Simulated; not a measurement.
# P_Si (−1) in a 108-atom cell of SiC (P6_3mc), part 2 of 2

Wanted: the geometry of P_Si at charge −1 in SiC (P6_3mc), and the states that it brings. We take a cell of 108 host atoms with 1 Si taken out and 1 P put in.

Plane-wave PAW DFT, r2SCAN; relaxation and single points of a defect supercell at fixed charge in a uniform background.

So far: Starting point; Relaxing the atoms, r2SCAN.

### 3. Levels and charges at this geometry

Level of this step: plane-wave PAW DFT, r2SCAN; single point of a charged defect supercell on the structure relaxed with r2SCAN; PAW set soft_1.

The relaxed structure is kept and the sampling changed to a 2×2×2 shifted mesh. This run also reports how far each state near the gap is spread, and the spin density at the nuclei.

The sampling is now a 2×2×2 shifted mesh.

qm1_M2.point/input.yaml reads:

```yaml
crystal:
  checkpoint: "../qm1_M2.relax.run"
  host: checkpoint
total_charge: -1
basis:
  ecutwfc: 500
  xc_grid: 2
hamiltonian:
  xc: r2scan
  pseudopotentials: { kind: paw, paw: { folder: soft_1 } }
kpoints:
  mp_grid: { grid: [2, 2, 2], shift: [0.5, 0.5, 0.5] }
magnetization:
  spin_polarized: true
  initial_magnetization: 2
  spin_locking: { lock_magnetization: hard }
scf:
  occupations: { method: fermi_dirac, width: 0.01 }
  max_iter: 60
output:
  forces: true
  eigenvalues: true
  charged_corrections:
    epsilon: [7.09, 7.09, 7.35]
    static_epsilon: [10.43, 10.43, 10.95]
    defect_position: [0.666667, 0.666667, 0.499722]
  eigenstates: { localisation: true }
  populations: true
  efg: {}
checkpoint:
  read: "../qm1_M2.relax.run"
  write: "../qm1_M2.point.run"
  compress: false
  write_wavefunctions: false
  write_every: 100000
```

On the command line:

```console
> dft run input.yaml --threads 4 --pin off --max-ram 15073MiB --backend cpu --events-out ev --progress --plain --runs-dir out
```

Numbers of over 12 decimals in the logs are rounded to 6 here.

Output:

```text
[...]
crystal.checkpoint: the structure is that of <dir>, a `relax` run, at its step 5: its result, under r2scan at a charge of -1 e; 108 atoms read, 0 with a starting moment; crystal.structure_sha256 for this input is
[...]
Crystal: 108 atoms, lattice volume = 1116.095 Å³
Basis set: ecut = 500 eV, 28399 PW (Γ), exchange–correlation on 144×144×240 points (8 copies of the dense FFT grid, shifted against one another)
Bands: 326, of which v1, the nominal top of the filled ones, is band 217 counted from 1 (216 counted from 0)
Symmetry: 1 space group operations
[...]
k-points: 4 of 8 (time reversal used)
[...]
Stability of the state it starts from, as read at its close in the collinear treatment: not read, because the mixer in use, unlike msr1, does not test its closes by its own steps (another_mixer); its run was given moments
Starting moments: Σ|m| = 2 μB on 108 of 108 sites; this step starts from the density that it was given
[...]
SCF iter  11: F=-48237.569172 eV  HF=-48237.569172 eV  |F-HF|=2.31e-9  |Δ(HF+E_count)|=   5.22e-9  Δρ=5.75e-7 (↑5.75e-7 ↓5.27e-7)  dr2=1.02e-8  dr2_τ=4.59e-11  dr2_m=3.45e-10  M=2.000 μB ∫|m|=2.052 μB  ethr=9.77e-12  ⟨swp⟩=3.0  Hψ=5702  notcnv=0
SCF 1 converged in 11 iterations: F = -48237.569172 eV  dr2 = 1.02e-8
[...]
this state was not tested for a lower state beside it, because the mixer in use, unlike msr1, does not test its closes by its own steps (another_mixer; see scf.mixing.algorithm and scf.lower_state_search)
SCF converged after 11 iterations
Magnetization: 2.0000 μB (218.0000 up, 216.0000 down)
Absolute magnetization: 2.0587 μB (∫|ρ↑−ρ↓|, with the PAW one-centre terms)
[...]
Per-site moments (μB) at R_I (Å): [(0.00296092, 0.775970), (0.00346465, 0.775159), (0.00680502, 0.774938), [... 105 left out ...]
Free energy (F): -48237.569172 eV
[...]
Internal energy: -48237.569172 eV  (E = F + TS)
E sigma→0 (E₀):  -48237.569172 eV
Entropy (-TS):   -0.000000 eV (-0.000 meV/atom)
Fermi energy:    12.088601 (↑ 12.288315, ↓ 10.706347) eV
[...]
--- Forces (eV/Å), atoms counted from 1 ---
  atom   1  Si     0.03628770    -0.01830640     0.06561003
  atom   2  Si    -0.05765623     0.03672005     0.00908297
  [... 2 atoms left out ...]
  atom   5  Si     0.10002003    -0.06085853     0.06425394
  [... 23 atoms left out ...]
  atom  29  Si     0.02337973    -0.02060248    -0.00249620
  [... 29 atoms left out ...]
  atom  59  C     -0.10336148     0.05388676    -0.04014975
  [... 3 atoms left out ...]
  atom  63  Si     0.05171509    -0.02290266     0.02480768
  [... 7 atoms left out ...]
  atom  71  C      0.00295015     0.04115857    -0.00328301
  [... 17 atoms left out ...]
  atom  89  Si     0.01848146    -0.03470133    -0.00281874
  [... 8 atoms left out ...]
  atom  98  Si    -0.02823961     0.05986774     0.01033553
  [... 2 atoms left out ...]
  atom 101  P      0.09916079    -0.08276275     0.05133379
  [... 2 atoms left out ...]
  atom 104  C      0.13716817    -0.08147670     0.03094776
  [... 2 atoms left out ...]
  atom 107  C     -0.07724794     0.10090661    -0.03624634
  [... 1 atom left out ...]
  max |Σ_I F_I| component: 6.08e-2 eV/Å
--- PAW observables at the nuclei: V_zz in 10²¹ V/m², potentials from the cell's mean, atoms counted from 1 ---
  [... 8 lines on atoms farther from the defect left out ...]
  atom   5  Si V_zz =    +1.300181   η = 0.3457   by run symmetry: allowed
            electrostatic potential = -1361.292378 V   contact ρ = 12850.803009 e/Å³   contact ρ_s (e/Å³): all electrons +0.088118, valence +0.085509
  [... 46 lines on atoms farther from the defect left out ...]
  atom  29  Si V_zz =    +1.116994   η = 0.5054   by run symmetry: allowed
[...]
atom  59  C  V_zz =    +1.786745   η = 0.0593   by run symmetry: allowed
[...]
atom  63  Si V_zz =    +1.447435   η = 0.0284   by run symmetry: allowed
[...]
atom  71  C  V_zz =    +1.714011   η = 0.0082   by run symmetry: allowed
[...]
atom  89  Si V_zz =    +1.104137   η = 0.5441   by run symmetry: allowed
[...]
atom  98  Si V_zz =    +1.347245   η = 0.1118   by run symmetry: allowed
[...]
atom 101  P  V_zz =    -0.230735   η = 0.4205   by run symmetry: allowed
[...]
atom 104  C  V_zz =    +1.907361   η = 0.0216   by run symmetry: allowed
[...]
atom 107  C  V_zz =    +1.783523   η = 0.0593   by run symmetry: allowed
[...]
F Makov-Payne    = n/a  (the rows are of the electrons' constant alone; dft place-levels tells what screens the charge)
[...]
--- Band table (eV; the first three rows and the last of 8) ---
[...]
[... further k-points left out ...]
--- Löwdin populations: 108 sites ---
  site symbol       q [e]    m [muB]
     0     Si      2.9432     0.0138
     1     Si      2.9424     0.0145
  [... 2 atoms left out ...]
     4     Si      2.9730     0.0361
  [... 23 atoms left out ...]
    28     Si      2.9693     0.0309
  [... 29 atoms left out ...]
    58      C      4.9233     0.0162
  [... 3 atoms left out ...]
    62     Si      2.9734     0.0408
  [... 7 atoms left out ...]
    70      C      4.9244     0.0153
  [... 17 atoms left out ...]
    88     Si      2.9695     0.0308
  [... 8 atoms left out ...]
    97     Si      2.9494     0.0170
  [... 2 atoms left out ...]
   100      P      3.7425     0.0495
  [... 2 atoms left out ...]
   103      C      4.9333     0.0050
  [... 2 atoms left out ...]
   106      C      4.9236     0.0161
  [... 1 atom left out ...]
  spilling = 0.010847 (of n_electrons = 434.000000)
```

It took 7.2 min on 4 threads of Arm Neoverse V2, shared host; peak memory 9.2 GiB; 27 min of CPU time.

Under r2SCAN at a 2×2×2 shifted mesh the largest force component on this structure is 0.15 eV/Å, so it isn't at rest in these settings.

From eigenstates.tsv, first k-point; energies on the run's zero. The participation number counts the atoms that a state is spread over, of 108; bands count from 0.

| spin | band | energy (eV) | occupation | participation | largest share on | share |
| --- | --- | --- | --- | --- | --- | --- |
| down | 210 | 8.673 | 1.00 | 65.9 | C36 | 0.03 |
| down | 211 | 8.773 | 1.00 | 71.6 | C44 | 0.03 |
| down | 212 | 8.892 | 1.00 | 76.6 | C7 | 0.03 |
| down | 213 | 8.923 | 1.00 | 74.2 | C94 | 0.02 |
| down | 214 | 9.018 | 1.00 | 74.2 | C91 | 0.02 |
| down | 215 | 9.150 | 1.00 | 78.1 | C12 | 0.02 |
| down | 216 | 12.215 | 0.00 | 86.2 | P101 | 0.03 |
| down | 217 | 12.238 | 0.00 | 97.7 | P101 | 0.02 |
| down | 218 | 12.529 | 0.00 | 93.8 | Si28 | 0.02 |
| down | 219 | 12.551 | 0.00 | 89.6 | Si52 | 0.02 |
| down | 220 | 12.832 | 0.00 | 102.5 | P101 | 0.02 |
| up | 212 | 8.878 | 1.00 | 76.5 | C7 | 0.03 |
| up | 213 | 8.909 | 1.00 | 74.1 | C94 | 0.02 |
| up | 214 | 9.002 | 1.00 | 73.7 | C91 | 0.02 |
| up | 215 | 9.137 | 1.00 | 77.8 | C12 | 0.02 |
| up | 216 | 12.099 | 1.00 | 78.9 | P101 | 0.03 |
| up | 217 | 12.130 | 1.00 | 92.3 | P101 | 0.02 |
| up | 218 | 12.434 | 0.00 | 90.2 | Si28 | 0.02 |
| up | 219 | 12.460 | 0.00 | 82.8 | Si64 | 0.02 |
| up | 220 | 12.745 | 0.00 | 100.4 | P101 | 0.02 |
| up | 221 | 13.193 | 0.00 | 91.5 | P101 | 0.03 |
| up | 222 | 13.355 | 0.00 | 96.0 | P101 | 0.03 |

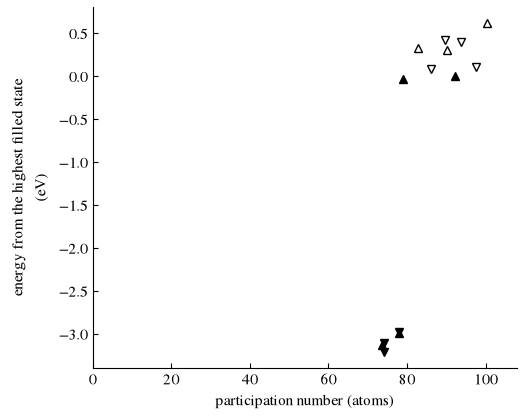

States next to the filling edge at the first k-point: energy against spread. Filled marks are occupied, open marks empty; triangles up and down are the spins.

Under r2SCAN at the first k-point of a 2×2×2 shifted mesh, the highest filled state is spin up, spread over 92 of 108 atoms, and the lowest empty one, 0.09 eV above it, is spin down, spread over 86 of 108 atoms.

Valence electrons by atom (Löwdin), nearest atoms first, with the excess over far atoms of the same element, which can also hold differences between inequivalent host sites (the log counts sites from 0):

| atom | distance from the centre (Å) | electrons | excess |
| --- | --- | --- | --- |
| P101 | 0.01 | 3.742 | - |
| C107 | 1.82 | 4.924 | -0.059 |
| C59 | 1.83 | 4.923 | -0.060 |
| C104 | 1.83 | 4.933 | -0.050 |
| C71 | 1.84 | 4.924 | -0.058 |
| Si29 | 3.07 | 2.969 | 0.013 |
| Si89 | 3.08 | 2.969 | 0.014 |
| Si5 | 3.08 | 2.973 | 0.017 |

The atoms' spheres hold 0.40 of the 2 μB, none over 0.02 μB.

Contact couplings A = (2/3) μ0 ge μB gN μN ρs / (2S h), for each element's most abundant magnetic isotope:

| atom | isotope | distance from the centre (Å) | contact spin density (e/Å³) | A (MHz) |
| --- | --- | --- | --- | --- |
| C59 | 13C | 1.83 | 0.319 | 26.6 |
| C107 | 13C | 1.82 | 0.317 | 26.4 |
| C71 | 13C | 1.84 | 0.292 | 24.3 |
| P101 | 31P | 0.01 | 0.141 | 19.0 |
| C11 | 13C | 4.74 | 0.215 | 17.9 |
| C47 | 13C | 4.74 | 0.186 | 15.5 |
| C35 | 13C | 4.74 | 0.186 | 15.5 |
| C95 | 13C | 3.61 | 0.183 | 15.2 |
| C83 | 13C | 3.61 | 0.181 | 15.1 |
| C23 | 13C | 3.62 | 0.181 | 15.1 |

From the caveats of place-levels on the r2SCAN run of this state at a 2×2×2 shifted mesh, each cut to its opening words:

- charge −1 (2 μB): it parts from the run at its places by a charge that spreads by about 3.4 Å along one vector (1.4 Å or more is wide), by its potential at epsilon [7.09, 7.09, [...]
- charge −1 (2 μB): its alignment with the host at atomic sites is doubtful: the mean over the far sites moves by -0.1580 eV from their farther parts to their nearer, more than [...]
- charge −1 (2 μB): its sublattices stand up to 0.0205 Å off the host's, which by the two runs' forces adds about +0.03 eV to its energy against the host's, and moves the band [...]
- charge −1 (2 μB): its moments are held at its close (magnetization.spin_locking), by a field of 0.059 eV a Bohr magneton, and its energy and levels are of the state that this [...]
- charge −1 (2 μB): flagged: stability check not made

### 4. What came out

```yaml
charge: −1
total_moment: 2.00 μB, locked in the input
energy_over_the_lowest_state_of_this_charge_uncorrected: 0.03 eV
energy_gained_in_the_first_finished_relaxation_of_this_state_as_set_up: 3.68 eV, from the randomly displaced start
largest_displacement_from_the_ideal_sites: 0.07 Å
neighbours_of_p101: C 1.82, C 1.83, C 1.83, C 1.84, Si 3.08, Si 3.08, Si 3.09, Si 3.09, Si 3.09, Si 3.09, Si 3.09, Si 3.09, Si 3.09, Si 3.09 Å
move_of_p101_off_its_site: 0.01 Å
highest_filled_state_at_the_first_k_point: spin up, spread over 92 of 108 atoms
lowest_empty_state_at_the_first_k_point: 0.09 eV above it, spin down, spread over 86 of 108 atoms
```

In words: At charge −1 the cell relaxes by 3.68 eV from its start (a figure that depends in part on that start) in its first finished relaxation; after the last one (r2SCAN) atoms stand up to 0.07 Å from the ideal sites; at the first k-point the highest filled state is spread over 92 of 108 atoms and the lowest empty one lies 0.09 eV above it. place-levels (r2SCAN) holds charge −1 at 0 μB (lowest) and 2 μB (0.02 eV over the lowest), and puts (0/−1) at 2.42 eV (with band filling) above the valence top, with a gap of 2.37 eV. Another run of this charge, with another spin or start, lies 0.03 eV lower under r2SCAN at a 2×2×2 shifted mesh, a margin that sampling or further relaxation can turn. The energy fell by 3.682 eV from the randomly displaced start; against the sites as typed, C104 ends farthest off, by 0.07 Å, once the mean shift is taken out. Under r2SCAN the spin or a carrier reads as spread out; as far as it is, those hyperfine couplings shrink as the cell grows and aren't those of a centre alone. Keep in mind: r2SCAN makes the gap too small and tends to spread out bound carriers; force components of up to 0.15 eV/Å remain in a run at the final settings.

[Logs are printed without paths, hosts, clocks, repeated set-up lines and the standing remarks that a program may print on its own settings, such as how far it seeks lower states.]

[Hosts, paths, dates, database ids (printed as entryN), source tags and the programs' standing remarks are cut or masked in the printed files.]

[A defect's name tells the site on which it was built; relaxed atoms can leave that site.]

[For some hosts the program warned that the k-mesh of the response run may be too coarse for force constants and the static dielectric constant; such warnings are not shown here.]
